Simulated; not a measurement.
# Geometry relaxation of Mn2B (part 1 of 2)

Mn2B (6 atoms in the cell), computed with DFT revPBE + D4, scalar-relativistic, plane waves, PAW, spin-polarised.

The structure derives from a Materials Project entry. Figures and captions count atoms from 1; the log counts them from 0 in places.

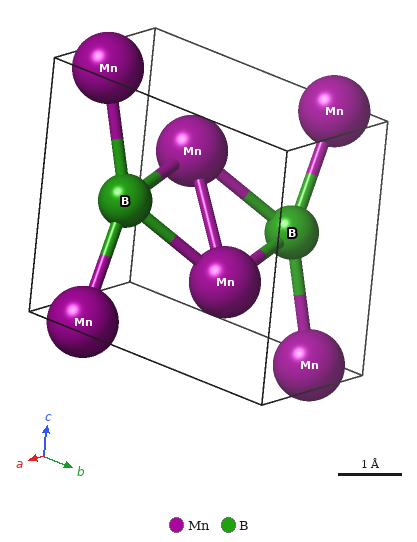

Fig. 1: The structure as given in the input (ball-and-stick view of the reduced cell, seen slightly off an axis). An atom can appear more than once, as a periodic image.

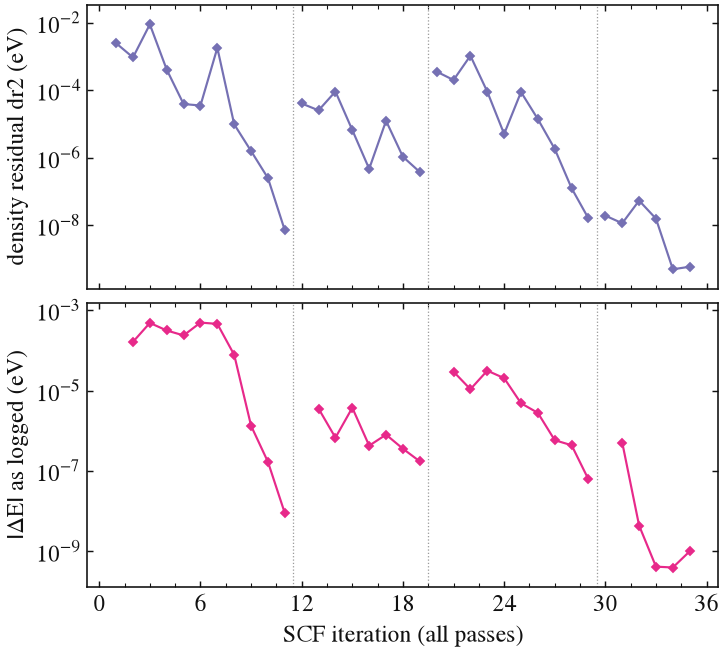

Fig. 2: Convergence of the self-consistent field: density residual dr2 and size of the energy change against the SCF iteration. The dotted lines part the SCF passes of the relaxation: geometry steps, rejected trials and re-solves on a re-selected basis. The passes take 11, 8, 10 and 6 iterations.

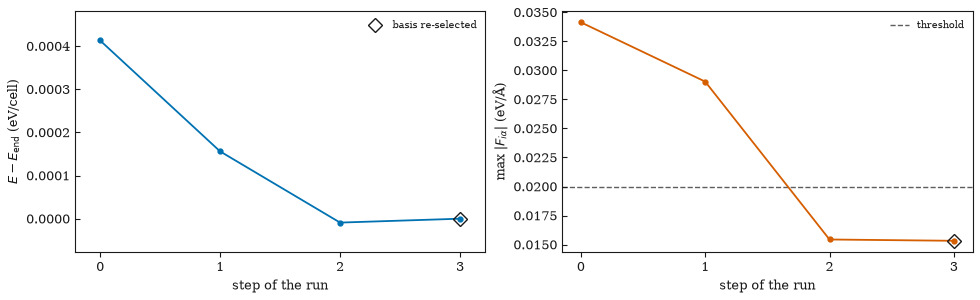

Fig. 3: Progress of the relaxation, step by step (the first geometry is step 0 here and step 1 in the log). The largest moves relative to the cell, 0.004 Å, are those of Mn1 and Mn4. B stays in place. After 2 geometry steps the energy has fallen by 0.4 meV per cell of the calculation. The largest force component goes from 0.034 to 0.015 eV/Å. The pressure goes from −6.61 to −6.46 GPa. A last SCF at the same geometry on a re-selected plane-wave basis shifts the energy by +0.0 meV per cell of the calculation. (Atoms are counted from 1 in the order of the input.)

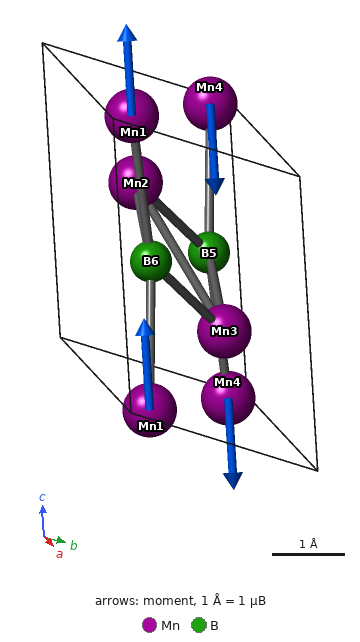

Fig. 4: Magnetic moments of the sites as blue arrows (ball-and-stick view of the reduced cell, seen slightly off an axis; atoms are numbered from 1 in the order of the input); small moments hardly show. The run is collinear, so the axis drawn is arbitrary. Site moments: Mn1 (1.29 μB); Mn4 (−1.29 μB). They are counted near the atoms and needn't add up to the moment of the cell.

The input that produced these results follows, with the program's output.

The input:
```yaml
crystal:
  lattice:
    - [0.0, 3.5634701591, 3.5822335227]
    - [2.0673304509, 0.0, 3.5822335227]
    - [2.0673304509, 3.5634701591, 0.0]
  atoms:
    - { symbol: Mn, position: [0.8393723806, 0.1606276194, 0.8393723806], spin: 1.28 }
    - { symbol: Mn, position: [0.6595078135, 0.6594937906, 0.3405062094], spin: -0.05 }
    - { symbol: Mn, position: [0.3405062094, 0.3404921865, 0.6595078135], spin: -0.05 }
    - { symbol: Mn, position: [0.1606428701, 0.8393571299, 0.1606428701], spin: -1.28 }
    - { symbol: B, position: [0.2499853632, 0.2500146368, 0.2499853632] }
    - { symbol: B, position: [0.7499853632, 0.7500146368, 0.7499853632] }
basis:
  ecutwfc: 420
  ecutrho_ratio: 4
kpoints:
  mp_grid: { grid: [8, 8, 8] }
hamiltonian:
  xc: revpbe
  dispersion: d4
scf:
  occupations: { method: gaussian, width: 0.05 }
output:
  forces: true
  stress: true
  eigenvalues: true
  populations: true
magnetization:
  spin_polarized: true
relax:
  f_tol: 0.02
  max_steps: 40
  cell: { stress_tol: 0.2, fix: [volume] }
checkpoint:
  read: start.run
  write: ck
  compress: false
  write_wavefunctions: false
  write_every: 100000
```

Command:
```bash
dft run input.yaml --threads 4 --pin off --max-ram 8192MiB --backend cpu --events-out ev --progress --plain --runs-dir out
```

Log:
```
Warning: checkpoint.read: spin seed differs: saved 5dfed80abb09…, current baa790d65396…; the loaded state replaces the seed-built initial guess (but the starting_ns of a DFT+U solve that opens without the state's occupation matrices), so the run may converge into the producing seed's basin, or, where the symmetry group that follows from this deck's starting moments and starting_ns does not hold the saved magnetisation, lose that magnetisation at its first build. Where atoms have moved since the state was saved, this difference can also decide whether moments are moved with them. A self-consistent run of this deck without the state starts from its starting moments and, under a DFT+U term, its starting_ns
Warning: checkpoint.read: hamiltonian.xc differs: saved pbe, current revpbe; the SCF iterates under this deck's functional from the saved state
Engine: dft, aarch64-unknown-linux-gnu
Pseudopotentials: kind: paw
Pseudopotential: Mn, paw, valence charge 15, recommended cutoff 420 eV (normal), Mn.paw
Pseudopotential: B, paw, valence charge 3, recommended cutoff 420 eV (normal), B.paw
Functional definition: revPBE
  parameter kappa = 1.245
  parameter beta = 0.06672455060314922
  exchange = pbe_x(kappa = kappa, mu = beta*pi^2/3)
  correlation = pbe_c(beta = beta)
Crystal: 6 atoms, lattice volume = 52.780 Å³
Basis set: ecut = 420 eV, 1003 PW (Γ), exchange–correlation on 72×60×60 points (8 copies of the dense FFT grid, shifted against one another)
Bands: 42, of which v1, the nominal top of the filled ones, is band 33 counted from 1 (32 counted from 0)
Symmetry: 4 space group operations
Space group: Fmm2 (ITA 42), of the structure as read, at distance tolerance 3.8e-5 Å
Magnetic group: BNS 42.219 (UNI 317), of the structure as read, at distance tolerance 3.8e-5 Å
k-points: 95 of 512 (time reversal used)
Non-local potential: Mn, projectors of the file, l = 0: 3, l = 1: 2, l = 2: 3, l = 3: 1
Non-local potential: B, projectors of the file, l = 0: 2, l = 1: 2, l = 2: 1
PAW form: soft (Blöchl's): semilocal exchange-correlation on the pseudo side does not see the compensation charge
PAW frozen core: Mn, regenerated for the run's functional, and the local potential with it (the file was generated under x = pbe(κ = 0.804, μ = 0.2195149727645171), c = pbe(β = 0.06672455060314922))
PAW frozen core: B, regenerated for the run's functional, and the local potential with it (the file was generated under x = pbe(κ = 0.804, μ = 0.2195149727645171), c = pbe(β = 0.06672455060314922))
PAW one-centre angular grid: Mn, 590 points (default); XC on 64 Gauss nodes
PAW one-centre angular grid: B, 110 points (default); XC on 64 Gauss nodes
Initial density: read from a saved state, or passed on in memory by an earlier SCF of this step, an earlier step, the calling program or the single point that the run made first
Starting moments: Σ|m| = 2.66 μB on 4 of 6 sites; this step starts from the density that it was given
Initial wavefunctions: pseudopotential atomic-orbital guess
Functional: x = revpbe(κ = 1.245, μ = 0.2195149727645171), c = pbe(β = 0.06672455060314922)
iter 1 solved again at ethr=4.96e-6 eV; its pass at ethr=3.10e-3 eV (dr2=3.27e-3 eV) is discarded
SCF iter   1: F=—  HF=-15928.678163 eV  |F-HF|=—  |Δ(HF+E_count)|=         —  Δρ=2.04e-3 (↑2.04e-3 ↓2.04e-3)  dr2=2.46e-3  dr2_m=1.20e-3  M=-0.001 μB ∫|m|=3.026 μB  β_m=0.30  ethr=4.96e-6  ⟨swp⟩=2.0  Hψ=41775  notcnv=0
preconditioner: auto → Kerker (q_TF=auto, 2.832 Å⁻¹)  [metal: Δε(μ)=0.009 eV  Ē_g=5.206 eV  σ=0.050 eV  W_gap=0.10  n_scr=16 (ndim 8)  ℏωp=29.8 eV  f_vac=0.000  D(μ)=3.47/eV (n_scr^D=34)]
spin=Collinear: Kerker preconditioning applied to the charge; magnetization (m = ρ↑ − ρ↓) channel mixes plain (no charge-response kernel on spin).
SCF iter   2: F=—  HF=-15928.678000 eV  |F-HF|=—  |Δ(HF+E_count)|=   1.63e-4  Δρ=1.59e-3 (↑1.59e-3 ↓1.59e-3)  dr2=9.33e-4  dr2_m=9.30e-4  M=-0.001 μB ∫|m|=3.036 μB  β_m=0.51  ethr=3.73e-6  ⟨swp⟩=2.2  Hψ=10390  notcnv=0
SCF iter   3: F=—  HF=-15928.678483 eV  |F-HF|=—  |Δ(HF+E_count)|=   4.83e-4  Δρ=2.33e-3 (↑2.33e-3 ↓2.33e-3)  dr2=8.89e-3  dr2_m=8.95e-4  M=-0.001 μB ∫|m|=3.059 μB  β_m=0.23  ethr=1.41e-6  ⟨swp⟩=2.0  Hψ=11486  notcnv=0  recentre
SCF iter   4: F=—  HF=-15928.678170 eV  |F-HF|=—  |Δ(HF+E_count)|=   3.13e-4  Δρ=1.46e-3 (↑1.45e-3 ↓1.46e-3)  dr2=4.06e-4  dr2_m=8.73e-4  M=-0.001 μB ∫|m|=3.055 μB  β_m=0.16  ethr=1.41e-6  ⟨swp⟩=2.0  Hψ=10923  notcnv=0
SCF iter   5: F=—  HF=-15928.678407 eV  |F-HF|=—  |Δ(HF+E_count)|=   2.36e-4  Δρ=1.17e-3 (↑1.17e-3 ↓1.17e-3)  dr2=3.89e-5  dr2_m=6.47e-4  M=-0.001 μB ∫|m|=3.084 μB  β_m=0.27  ethr=6.15e-7  ⟨swp⟩=2.0  Hψ=10838  notcnv=0
SCF iter   6: F=—  HF=-15928.678899 eV  |F-HF|=—  |Δ(HF+E_count)|=   4.92e-4  Δρ=8.60e-4 (↑7.30e-4 ↓8.60e-4)  dr2=3.52e-5  dr2_m=2.98e-4  M=-0.001 μB ∫|m|=3.150 μB  β_m=0.65  ethr=5.89e-8  ⟨swp⟩=2.7  Hψ=14404  notcnv=0
SCF iter   7: F=—  HF=-15928.679356 eV  |F-HF|=—  |Δ(HF+E_count)|=   4.57e-4  Δρ=9.27e-4 (↑8.48e-4 ↓9.27e-4)  dr2=1.79e-3  dr2_m=5.27e-6  M=0.000 μB ∫|m|=3.283 μB  β_m=0.41  ethr=5.34e-8  ⟨swp⟩=3.0  Hψ=17171  notcnv=0  recentre
SCF iter   8: F=—  HF=-15928.679278 eV  |F-HF|=—  |Δ(HF+E_count)|=   7.74e-5  Δρ=9.79e-5 (↑9.79e-5 ↓8.09e-5)  dr2=9.74e-6  dr2_m=1.25e-6  M=-0.001 μB ∫|m|=3.282 μB  β_m=0.63  ethr=5.34e-8  ⟨swp⟩=2.0  Hψ=13531  notcnv=0
SCF iter   9: F=—  HF=-15928.679280 eV  |F-HF|=—  |Δ(HF+E_count)|=   1.33e-6  Δρ=3.84e-5 (↑3.33e-5 ↓3.84e-5)  dr2=1.58e-6  dr2_m=2.07e-7  M=-0.001 μB ∫|m|=3.272 μB  β_m=0.81  ethr=1.48e-8  ⟨swp⟩=2.0  Hψ=11099  notcnv=0
SCF iter  10: F=—  HF=-15928.679280 eV  |F-HF|=—  |Δ(HF+E_count)|=   1.68e-7  Δρ=1.54e-5 (↑1.54e-5 ↓1.48e-5)  dr2=2.50e-7  dr2_m=2.36e-8  M=-0.001 μB ∫|m|=3.273 μB  β_m=0.91  ethr=2.39e-9  ⟨swp⟩=2.0  Hψ=11030  notcnv=0
SCF iter  11: F=-15928.679280 eV  HF=-15928.679280 eV  |F-HF|=2.08e-9  |Δ(HF+E_count)|=   8.89e-9  Δρ=3.89e-6 (↑3.89e-6 ↓2.75e-6)  dr2=7.10e-9  dr2_m=3.60e-9  M=-0.001 μB ∫|m|=3.273 μB  ethr=1.52e-10  ⟨swp⟩=5.3  Hψ=32224  notcnv=0
SCF 1 converged in 11 iterations: F = -15928.679280 eV  dr2 = 7.10e-9
  greatest PAW one-centre occupation: 1.000 electrons in one spin orbital (limit 2), on the Mn atom at site 3 (counted from 0), in its partial waves of l = 0
relax step   1: F+E_penalty+E_count = -15928.67927987 eV  Δ(F+E_penalty+E_count) = +0.000e0 eV  max|allowed force component| = 3.414e-2 eV/Å  Δτ_max = 0.0000 Å  P = -6.606 GPa  Ω = 52.780 Å³  fix = [volume]  reactions: volume -6.606 GPa  (11 SCF iters, dr2 threshold 1.00e-7 eV, accepted)
Initial density: handed on by an earlier stage of this run
Initial wavefunctions: those handed on with the density
iter 1 solved again at ethr=6.13e-8 eV; its pass at ethr=3.10e-3 eV (dr2=4.04e-5 eV) is discarded
SCF iter   1: F=—  HF=-15928.679544 eV  |F-HF|=—  |Δ(HF+E_count)|=         —  Δρ=1.63e-4 (↑1.63e-4 ↓1.60e-4)  dr2=4.04e-5  dr2_m=4.11e-6  M=-0.001 μB ∫|m|=3.275 μB  β_m=0.30  ethr=6.13e-8  ⟨swp⟩=2.0  Hψ=33271  notcnv=0
preconditioner: auto → Kerker (q_TF=auto, 2.832 Å⁻¹)  [metal: Δε(μ)=0.007 eV  Ē_g=5.229 eV  σ=0.050 eV  W_gap=0.08  n_scr=16 (ndim 8)  ℏωp=29.8 eV  f_vac=0.000  D(μ)=3.44/eV (n_scr^D=34)]
spin=Collinear: Kerker preconditioning applied to the charge; magnetization (m = ρ↑ − ρ↓) channel mixes plain (no charge-response kernel on spin).
SCF iter   2: F=—  HF=-15928.679540 eV  |F-HF|=—  |Δ(HF+E_count)|=   3.56e-6  Δρ=1.29e-4 (↑1.25e-4 ↓1.29e-4)  dr2=2.53e-5  dr2_m=2.98e-6  M=-0.001 μB ∫|m|=3.275 μB  β_m=0.53  ethr=6.12e-8  ⟨swp⟩=1.0  Hψ=7980  notcnv=0
SCF iter   3: F=—  HF=-15928.679541 eV  |F-HF|=—  |Δ(HF+E_count)|=   6.73e-7  Δρ=2.09e-4 (↑2.09e-4 ↓1.99e-4)  dr2=9.14e-5  dr2_m=2.28e-6  M=-0.001 μB ∫|m|=3.276 μB  β_m=0.32  ethr=3.84e-8  ⟨swp⟩=2.1  Hψ=9642  notcnv=0  recentre
SCF iter   4: F=—  HF=-15928.679537 eV  |F-HF|=—  |Δ(HF+E_count)|=   3.74e-6  Δρ=6.95e-5 (↑6.83e-5 ↓6.95e-5)  dr2=6.61e-6  dr2_m=1.22e-6  M=-0.001 μB ∫|m|=3.277 μB  β_m=0.44  ethr=3.84e-8  ⟨swp⟩=1.9  Hψ=8746  notcnv=0
iter 5 did not close the SCF: its close was put off for a magnetic moment that had not settled (scf_convergence_deferred on its scf_iter line)
SCF iter   5: F=-15928.679536 eV  HF=-15928.679537 eV  |F-HF|=2.26e-7  |Δ(HF+E_count)|=   4.25e-7  Δρ=4.56e-5 (↑3.18e-5 ↓4.56e-5)  dr2=4.70e-7  dr2_m=5.78e-7  M=-0.001 μB ∫|m|=3.278 μB  β_m=0.64  ethr=9.09e-10  ⟨swp⟩=3.1  Hψ=31981  notcnv=0
SCF iter   6: F=—  HF=-15928.679537 eV  |F-HF|=—  |Δ(HF+E_count)|=   8.01e-7  Δρ=9.99e-5 (↑9.99e-5 ↓4.77e-5)  dr2=1.24e-5  dr2_m=3.64e-7  M=-0.001 μB ∫|m|=3.280 μB  β_m=0.50  ethr=7.12e-10  ⟨swp⟩=2.0  Hψ=13279  notcnv=0  recentre
SCF iter   7: F=—  HF=-15928.679537 eV  |F-HF|=—  |Δ(HF+E_count)|=   3.57e-7  Δρ=4.21e-5 (↑1.14e-5 ↓4.21e-5)  dr2=1.07e-6  dr2_m=2.37e-7  M=-0.001 μB ∫|m|=3.280 μB  β_m=0.74  ethr=7.12e-10  ⟨swp⟩=2.0  Hψ=13526  notcnv=0
SCF iter   8: F=-15928.679537 eV  HF=-15928.679537 eV  |F-HF|=3.26e-7  |Δ(HF+E_count)|=   1.73e-7  Δρ=1.47e-5 (↑1.46e-5 ↓1.47e-5)  dr2=3.78e-7  dr2_m=2.38e-8  M=-0.001 μB ∫|m|=3.283 μB  ethr=7.12e-10  ⟨swp⟩=5.0  Hψ=29511  notcnv=0
SCF 2 converged in 8 iterations: F = -15928.679537 eV  dr2 = 3.78e-7
relax step   2: F+E_penalty+E_count = -15928.67953697 eV  Δ(F+E_penalty+E_count) = -2.571e-4 eV  max|allowed force component| = 2.903e-2 eV/Å  Δτ_max = 0.0009 Å  P = -6.563 GPa  Ω = 52.780 Å³  energy of the carried Pulay correction = +3.035e-15 eV  fix = [volume]  reactions: volume -6.563 GPa  (8 SCF iters, dr2 threshold 6.00e-7 eV, accepted)
iter 1 solved again at ethr=5.64e-7 eV; its pass at ethr=3.10e-3 eV (dr2=3.72e-4 eV) is discarded
```

Time and hardware: the run behind this (6 atoms in its input) took 52 s of wall time on 4 threads of Arm Neoverse V2, with a peak memory of 0.65 GiB. The host was shared, and the program was a development build.
